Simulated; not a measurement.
## Single-point calculation of CH4O

CH4O, computed with RKS PBE0-D4/def2-TZVPP.

The geometry comes from this level: PBE0-D4/def2-TZVP.

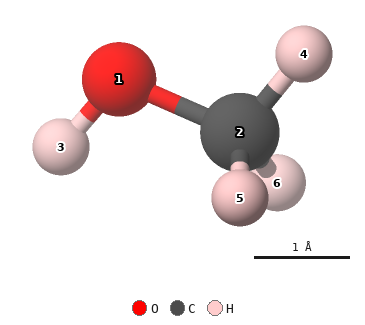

Fig. 1: The input geometry (ball-and-stick view, seen at a tilt; atoms are numbered from 1 in the order of the input). Bond lengths as drawn: C–H 1.09 to 1.10 Å, C–O 1.41 Å and H–O 0.96 Å.

### Results in brief

| quantity | value |
| --- | --- |
| outcome | converged |
| total energy | −3146.7549 eV |
| mean-field energy | −3146.7213 eV |
| dispersion energy | −0.0336 eV |
| SCF solution under orbital rotations | stable |
| HOMO | −7.89 eV |
| LUMO | 1.10 eV |
| hardware | 4 threads of Arm Neoverse V1, 23 GiB of memory available, shared host |
| peak memory | 0.48 GiB |

### Input
```yaml
crystal:
  periodic: [false, false, false]
  atoms:
    - {symbol: O, position_ang: [-0.076877, -0.847096, 0.847164]}
    - {symbol: C, position_ang: [1.318196, -0.652322, 0.814546]}
    - {symbol: H, position_ang: [-0.313910, -1.207846, 1.703739]}
    - {symbol: H, position_ang: [1.561163, -0.243820, -0.166869]}
    - {symbol: H, position_ang: [1.658546, 0.062094, 1.574495]}
    - {symbol: H, position_ang: [1.874335, -1.589664, 0.940371]}
basis:
  gaussian: {orbitals: def2-TZVPP}
hamiltonian: {xc: pbe0, dispersion: d4}
output: {orbitals: {seedname: orbitals}}
```

Launch command:
```bash
dft run in.yaml --threads 4 --pin off --events-out ev --progress --plain --max-ram 9574MiB
```

### Log
```
Functional definition: PBE0
  name "PBE0"
  cite "Adamo & Barone, J. Chem. Phys. 110, 6158 (1999) doi:10.1063/1.478522"
  cite "Perdew, Burke & Ernzerhof, Phys. Rev. Lett. 77, 3865 (1996) doi:10.1103/PhysRevLett.77.3865"
  parent pbe
  parameter a = 0.25
  parameter kappa = 0.804
  parameter beta = 0.06672455060314922
  exchange = (1 - a)*pbe_x(kappa = kappa, mu = beta*pi^2/3) + a*exact_x
  correlation = pbe_c(beta = beta)
567 factors; their error is unknown
mean field evaluation 1: about -3142.3765 eV, gradient 4.8e1 eV
mean field evaluation 2: about -3139.4345 eV, gradient 6.3e1 eV
mean field evaluation 4: about -3146.7130 eV, gradient 2.2e0 eV
mean field evaluation 8: about -3146.7213 eV, gradient 3.0e-2 eV
mean field -3146.72130604 eV, -115.6398750725 hartree, gradient 2.2e-5 eV, S^2 0.000000; 0 other end points of the search recorded, 0 dependent functions left out
reference -3146.72132916 eV, -115.6398759225 hartree; 9, 9 occupied and 109, 109 virtual orbitals, 567 factors
Total energy: -3146.75490253 eV, -115.6411097210 hartree
```

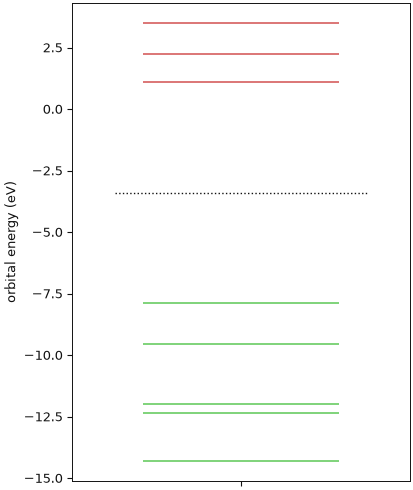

Fig. 2: Orbital energies near the frontier; the dotted line parts filled from empty levels, and levels within 0.02 eV of each other stand side by side. Highest filled −7.89 eV, lowest empty 1.10 eV, 8.99 eV apart.

Run time: the PBE0-D4/def2-TZVPP run behind this (6 atoms in its input) took 0.45 s of wall time on 4 threads of Arm Neoverse V1. The machine was shared, so the time is rough. The program was a development build.
